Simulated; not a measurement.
# ZnS (F-43m): phonons and vibrational spectra

Wanted: vibrations and spectra of ZnS (F-43m); the cell is already relaxed. After the zone centre comes a 4×4×4 q mesh on a 12×12×12 k mesh.

Main program and level: unnamed code; DFT PBE, scalar-relativistic, plane waves, PAW.

The database entry behind the starting cell differs from later determinations by our own check (about 0.1 % short), so it need not match the best structure at ambient conditions.

### 1. The starting structure

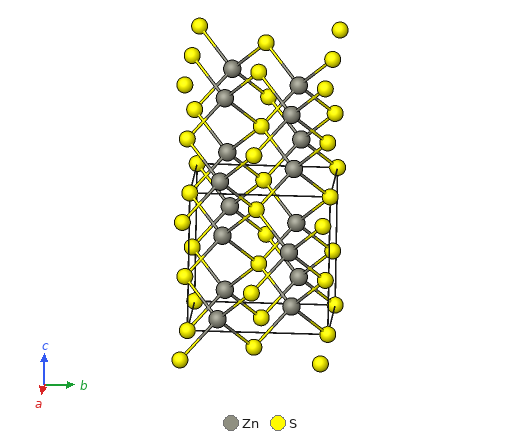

Start, viewed slightly off an axis; zinc grey, sulfur yellow. 2×1×2 cells are drawn. This picture shows the conventional cell, with its axes. Bonds to atoms that aren't drawn are left out. Some periodic images of atoms are drawn too.

### 2. Zone-centre response

The cell comes from relaxations at this level that are not shown. The zone centre comes first: it holds the modes that light can see, as far as symmetry allows. The response to a homogeneous field gives the Born charges and the dielectric tensor.

input.yaml

```yaml
crystal:
  lattice:
    - [0.0, 2.7217991408, 2.7217991408]
    - [2.7217991408, 0.0, 2.7217991408]
    - [2.7217991408, 2.7217991408, 0.0]
  atoms:
    - { symbol: Zn, position: [0.25, 0.25, 0.25] }
    - { symbol: S, position: [0.0, 0.0, 0.0] }
kpoints:
  mp_grid: { grid: [12, 12, 12] }
hamiltonian:
  xc: pbe
scf:
  occupations: { method: fixed }
output:
  eigenvalues: true
phonons:
  method: dfpt
  dielectric: true
  rigid_motions: translations
```

Launch:

```bash
$ dft run input.yaml --threads 4 --pin off --max-ram 7168MiB --backend cpu --events-out ev --progress --plain --runs-dir out
```

Numbers of over 12 decimals in the logs are rounded to 6 here.

The log of the run:

```text
Engine: dft, aarch64-unknown-linux-gnu
Pseudopotentials: kind: paw
Pseudopotential: Zn, paw, valence charge 12, recommended cutoff 420 eV (normal), Zn.paw
Pseudopotential: S, paw, valence charge 6, recommended cutoff 420 eV (normal), S.paw
Functional definition: PBE
  parameter kappa = 0.804
  parameter beta = 0.066725
  exchange = pbe_x(kappa = kappa, mu = beta*pi^2/3)
  correlation = pbe_c(beta = beta)
Crystal: 2 atoms, lattice volume = 40.327 Å³
Basis set: ecut = 420 eV, 749 PW (Γ), exchange–correlation on 54×54×54 points (8 copies of the dense FFT grid, shifted against one another)
Bands: 13, of which v1, the nominal top of the filled ones, is band 9 counted from 1 (8 counted from 0)
Symmetry: 24 space group operations
k-points: 280 of 1728 (irreducible under 4 space group operations, time reversal used)
Non-local potential: Zn, projectors of the file, l = 0: 2, l = 1: 2, l = 2: 3, l = 3: 1
Non-local potential: S, projectors of the file, l = 0: 2, l = 1: 2, l = 2: 2
PAW form: soft (Blöchl's): semilocal exchange-correlation on the pseudo side does not see the compensation charge
PAW one-centre angular grid: Zn, 590 points (default); XC on 64 Gauss nodes
PAW one-centre angular grid: S, 110 points (default); XC on 64 Gauss nodes
Initial density: superposition of atomic densities (neutral atoms: chi_scale 0, normalization atom), corrected by the library's trained network
Initial wavefunctions: pseudopotential atomic-orbital guess
Functional: x = pbe(κ = 0.804, μ = 0.219515), c = pbe(β = 0.066725)
SCF iter   1: F=—  HF=-4222.734251 eV  |F-HF|=—  |Δ(HF+E_count)|=         —  Δρ=6.11e-4  dr2=2.08e-4  ethr=1.77e-3  ⟨swp⟩=4.8  Hψ=19020  notcnv=0  defer=540
preconditioner: auto → none  [insulator: Δε(μ)=2.008 eV  Ē_g=12.097 eV  n_scr=14 (ndim 8)  ℏωp=24.8 eV  f_vac=0.029  ε∞_Penn≈5.2]
SCF iter   2: F=—  HF=-4222.734426 eV  |F-HF|=—  |Δ(HF+E_count)|=   1.75e-4  Δρ=4.78e-4  dr2=4.24e-5  ethr=1.16e-6  ⟨swp⟩=2.2  Hψ=9136  notcnv=0  defer=552
SCF iter   3: F=—  HF=-4222.734449 eV  |F-HF|=—  |Δ(HF+E_count)|=   2.34e-5  Δρ=1.54e-4  dr2=6.34e-6  ethr=2.35e-7  ⟨swp⟩=2.0  Hψ=5909  notcnv=0  defer=522
SCF iter   4: F=—  HF=-4222.734456 eV  |F-HF|=—  |Δ(HF+E_count)|=   6.94e-6  Δρ=7.05e-5  dr2=8.98e-7  ethr=3.52e-8  ⟨swp⟩=2.0  Hψ=5880  notcnv=0
SCF iter   5: F=—  HF=-4222.734460 eV  |F-HF|=—  |Δ(HF+E_count)|=   3.50e-6  Δρ=2.80e-5  dr2=2.30e-7  ethr=4.99e-9  ⟨swp⟩=2.0  Hψ=6160  notcnv=0
SCF iter   6: F=—  HF=-4222.734460 eV  |F-HF|=—  |Δ(HF+E_count)|=   3.55e-7  Δρ=3.37e-6  dr2=2.18e-9  ethr=1.28e-9  ⟨swp⟩=2.1  Hψ=6160  notcnv=0
SCF iter   7: F=-4222.734460 eV  HF=-4222.734460 eV  |F-HF|=3.64e-11  |Δ(HF+E_count)|=   9.18e-9  Δρ=4.71e-7  dr2=7.35e-11  ethr=1.00e-12  ⟨swp⟩=6.6  Hψ=24890  notcnv=0
SCF 1 converged in 7 iterations: F = -4222.734460 eV  dr2 = 7.35e-11
  greatest PAW one-centre occupation: 0.983 electrons in one spin orbital (limit 2), on the Zn atom at site 0 (counted from 0), in its partial waves of l = 2
NSCF: frozen V_eff on 1 k-points
DFPT response loops at Γ: preconditioner auto → none (the input reference at scf.mixing.eps_inf says where Resta's filter doesn't serve); β = 0.50; Broyden in place of MSR1
── the response to a field inside a basis, on 12×12×12 k-points: an SCF that follows is theirs, and a resumed run solves both again ──
Bands: 10, of which v1, the nominal top of the filled ones, is band 9 counted from 1 (8 counted from 0)
k-points: 182 of 1728 (irreducible under 6 space group operations, time reversal used)
Initial density: handed on by an earlier stage of this run
Initial wavefunctions: pseudopotential atomic-orbital guess (no wavefunctions were taken with the density)
Eigensolver: Dense (182 Hₖ)
SCF iter   1: F=—  HF=-4222.734138 eV  |F-HF|=—  |Δ(HF+E_count)|=         —  Δρ=1.90e-4  dr2=5.23e-6  ethr=1.00e-1
preconditioner: auto → none  [insulator: Δε(μ)=2.176 eV  Ē_g=9.769 eV  n_scr=14 (ndim 8)  ℏωp=24.8 eV  f_vac=0.027  ε∞_Penn≈7.4]
SCF iter   2: F=—  HF=-4222.734136 eV  |F-HF|=—  |Δ(HF+E_count)|=   2.03e-6  Δρ=2.42e-4  dr2=1.11e-5  ethr=2.91e-8
SCF iter   3: F=—  HF=-4222.734138 eV  |F-HF|=—  |Δ(HF+E_count)|=   1.42e-6  Δρ=8.30e-5  dr2=2.36e-6  ethr=2.91e-8
SCF iter   4: F=-4222.734136 eV  HF=-4222.734136 eV  |F-HF|=1.16e-8  |Δ(HF+E_count)|=   1.97e-6  Δρ=1.07e-5  dr2=3.04e-8  ethr=1.31e-8
SCF 1 converged in 4 iterations: F = -4222.734136 eV  dr2 = 3.04e-8
DFPT response loops at Γ: mixed as the last ones told, above
SCF converged after 7 iterations
Free energy (F): -4222.734460 eV
Harris-Foulkes:  -4222.734460 eV  (|F-HF|=3.64e-11)
Internal energy: -4222.734460 eV  (E = F + TS)
E sigma→0 (E₀):  -4222.734460 eV
Fermi energy:    5.505233 eV
--- Per-component energies (eV) ---
  E_band       = 1.339063
  E_kinetic    = 237.794528
  E_local      = -2055.181273  (includes V_loc(G=0)·N_el)
  E_nonlocal   = 642.907632
  E_hartree    = 858.869393
  E_xc         = -234.110029
  E_vxc        = -139.163179  (∫ρ·V_xc dr)
  E_paw        = -2428.752508  (= ΣΔE_a)
  E_vpaw       = -402.756951  (= ΣTr[D̂ρ^β])
  E_aug_tail   = -0.000347  (compensation charges beyond the density's cutoff)
  E_ewald      = -1244.261856
  E_smearing   = -0.000000  (= −TS)
  E_closure    = 0.000000  (closes the sum)
  Σ components = -4222.734460   (vs F -4222.734460, Δ=0.00e0)
--- Band table (eV; the first three rows and the last of 280) ---
  k-point 0: bands = [... 5 lower, -0.2716, 5.5052, 5.5052, 5.5052, 7.5202, 11.8900, 11.8900, 11.8900]
  k-point 1: bands = [... 5 lower, -0.2726, 4.9223, 5.4392, 5.4392, 7.9890, 11.8110, 12.0075, 12.0075]
  k-point 2: bands = [... 5 lower, -0.2734, 3.8474, 5.2686, 5.2686, 8.6376, 11.8472, 12.2786, 12.2786]
  k-point 279: bands = [... 5 lower, 0.1066, 1.0211, 2.8619, 2.8762, 11.2008, 11.4307, 13.3102, 13.7089]
--- Phonons (Γ-DFPT): 2 representative perturbations + reference, on 280 of 1728 k-points (Σ response iterations 6) ---
  k mesh reduced under 4 symmetry operations, with k and −k counted as one. Each operation leaves every solved perturbation unchanged. A smaller set is not considered because the run solves the response to a homogeneous field
  ASR residual: 3.739e-4 → 0.000e0 eV/Å²; symmetrization residual: 8.517e-7 eV/Å²
  ASR residual per site (eV/Å²): 1.11e-4 3.74e-4
  Γ frequencies (cm⁻¹): 0.00 0.00 0.00 260.02 260.02 260.02
  ε∞ (high-frequency dielectric tensor):
        5.947871    -0.000000     0.000000
       -0.000000     5.947871     0.000000
        0.000000     0.000000     5.947871
  ε⁰ (static dielectric tensor: ions relaxed, cell fixed):
        9.383357     0.000000     0.000000
        0.000000     9.383357     0.000000
        0.000000     0.000000     9.383357
  ε⁰ − ε∞ (ionic part):
        3.435486     0.000000    -0.000000
        0.000000     3.435486     0.000000
       -0.000000     0.000000     3.435486
  softest optical mode at Γ: 260.02 cm⁻¹; the repairs (sum rule, projections) moved no ω² at Γ by more than (1.79 cm⁻¹)²
  Born effective charges Z* (e; rows j = field, columns β = displacement):
    site 0:
         2.02362   -0.00000   -0.00000
         0.00000    2.02362    0.00000
         0.00000    0.00000    2.02362
    site 1:
        -2.02362    0.00000    0.00000
        -0.00000   -2.02362   -0.00000
        -0.00000   -0.00000   -2.02362
  Z* charge neutrality: 3.405e-4 e pre-enforcement
  solved inside a basis spanned on kpoints, on 12×12×12 k-points, its susceptibility summed on 16×16×16: ε∞ is read to err by 1.5e-2, Z* by 1.3e-2 e (field_mesh: kpoints solves on kpoints); Z* is corrected for what the basis lacks
  optical modes at Γ without the LO–TO term, one row a degenerate level:
      ω (cm⁻¹)  modes    IR ((D/Å)²/amu)
        260.02      3            13.1756
  optical modes at Γ + LO–TO along q̂ = [1.0000, 0.0000, 0.0000]:
      ω (cm⁻¹)  modes    IR ((D/Å)²/amu)
        260.02      2             8.7837
        326.59      1             4.3919
  optical modes at Γ + LO–TO along q̂ = [0.0000, 1.0000, 0.0000]:
      ω (cm⁻¹)  modes    IR ((D/Å)²/amu)
        260.02      2             8.7837
        326.59      1             4.3919
  optical modes at Γ + LO–TO along q̂ = [0.0000, 0.0000, 1.0000]:
      ω (cm⁻¹)  modes    IR ((D/Å)²/amu)
        260.02      2             8.7837
        326.59      1             4.3919
```

It took 33 s on 4 threads of Arm Neoverse V2, shared host; peak memory 0.81 GiB; 2 min of CPU time.

Numbers from this step:

```yaml
gap_on_the_k_mesh: 2.015 eV
volume_per_atom: 20.16 Å³
sum_rule_residual_before_enforcement: 3.74e-4 eV/Å²
miss_of_the_charge_sum_rule: 3.40e-4 e
estimated_error_of_the_dielectric_tensor: 0.01534
estimated_error_of_the_born_charges: 0.01260 e
point_group: -43m
highest_optical_mode_at_the_zone_centre_no_lo_to_term: 260.0 cm⁻¹
lowest_optical_zone_centre_mode: 260.0 cm⁻¹
mean_high_frequency_dielectric_constant: 5.948
largest_born_charge_third_of_the_trace: 2.024 e
mean_static_dielectric_constant: 9.383
top_of_the_zone_centre_spectrum_with_the_field: 326.6 cm⁻¹
```

Without the LO-TO term. Patterns of degenerate modes are one choice out of their space. The modes at Γ (shares of kinetic energy by element, %):

```
mode  frequency (cm⁻¹)  symmetry  Zn %  S %
   1               0.0  acoustic    67   33
   2               0.0  acoustic    67   33
   3               0.0  acoustic    67   33
   4             260.0        T2    33   67
   5             260.0        T2    33   67
   6             260.0        T2    33   67
```

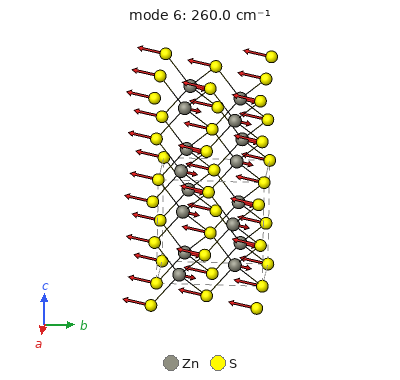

Displacement patterns of mode 6 at Γ; arrows are exaggerated. Bonds to atoms that aren't drawn are left out. 2×1×2 conventional cells are drawn. Some periodic images of atoms are drawn too.

Optical modes at the zone centre, without and with the macroscopic field of the longitudinal modes; each column is sorted by frequency, so a row need not hold one and the same mode. Modes with and without the field, by row:

```
rank among optical modes  no field (cm⁻¹)  q along (1, 0, 0) (cm⁻¹)
                       1              260                       260
                       2              260                       260
                       3              260                     326.6
```

Born charge (rows field, columns displacement) (e), principal values of the symmetric part by kind of site:

```
atom  atoms with these values    low  middle   high   mean
 Zn1                        1   2.02    2.02   2.02   2.02
  S2                        1  -2.02   -2.02  -2.02  -2.02
```

In full for Zn1:

```
2.02 0.00 0.00
0.00 2.02 0.00
0.00 0.00 2.02
```

High-frequency dielectric tensor:

```
5.95 0.00 0.00
0.00 5.95 0.00
0.00 0.00 5.95
```

Static dielectric tensor (ions relaxed, fixed cell):

```
9.38 0.00 0.00
0.00 9.38 0.00
0.00 0.00 9.38
```

Transverse modes. Infrared lines, with heights relative to the strongest:

```
position (cm⁻¹)  label  relative intensity
            260     T2                 100
```

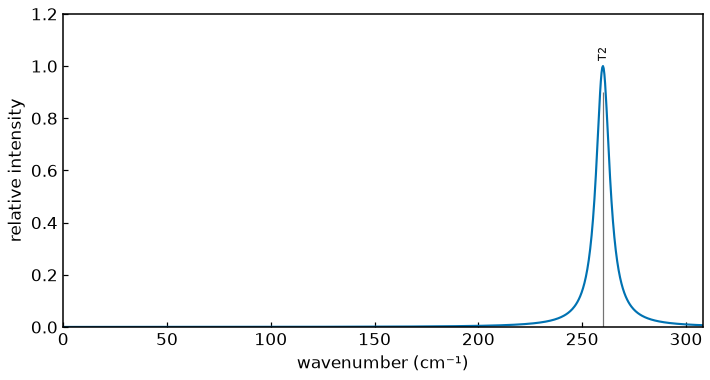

The infrared spectrum, broadened with Lorentzians of width 8 cm⁻¹; bars mark the lines.

Before it was imposed, the acoustic sum rule was missed by 3.7e-4 eV/Å² and the charge sum rule by 3.4e-4 e. Small misses are needed for a sound result but don't prove that mesh and cutoff are converged. The lowest optical mode is real, 260 cm⁻¹.

[end of part 1 of 2]

[Logs are printed without paths, hosts, clocks, repeated set-up lines and the standing remarks that a program may print on its own settings, such as how far it seeks lower states.]

[Hosts, paths, dates, database ids (printed as entryN), source tags and the programs' standing remarks are cut or masked in the printed files.]
